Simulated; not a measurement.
# CsPbCl₃: electron bands

CsPbCl₃ in the cubic space group Pm3̄m, a = 5.605 Å. These bands were calculated with the PBEsol functional (a plane-wave cutoff of 294 eV and 6 × 6 × 6 k-points). Dots are the computed points. Zero is the top of the valence band.

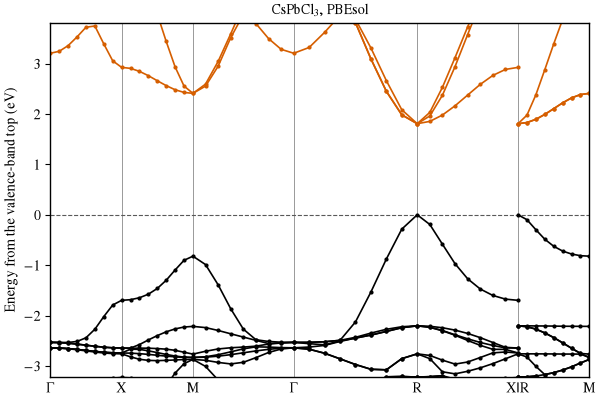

Both band edges lie at R on this path. The gap is 1.81 eV and direct on this path, to within 0.01 eV. Gaps from PBEsol tend to fall short of measured ones, often by a third or more. The run leaves out spin–orbit coupling, which for Pb splits and shifts bands noticeably.

| point | highest filled (eV) | lowest empty (eV) | difference (eV) |
| --- | --- | --- | --- |
| Γ | −2.53 | 3.21 | 5.74 |
| X | −1.70 | 2.93 | 4.62 |
| M | −0.82 | 2.41 | 3.23 |
| R | 0.00 | 1.81 | 1.81 |

What the underlying runs cost (PBEsol, CsPbCl3, 5 atoms, k-mesh 6×6×6, cutoff 294 eV), all on 4 threads of Arm Neoverse V2, shared host:

| run | dense mesh | wall time |
| --- | --- | --- |
| SCF | – | 1.1 s |
| SCF, dense-mesh levels and bands, from a saved state | 8×8×8 | 2.7 s |
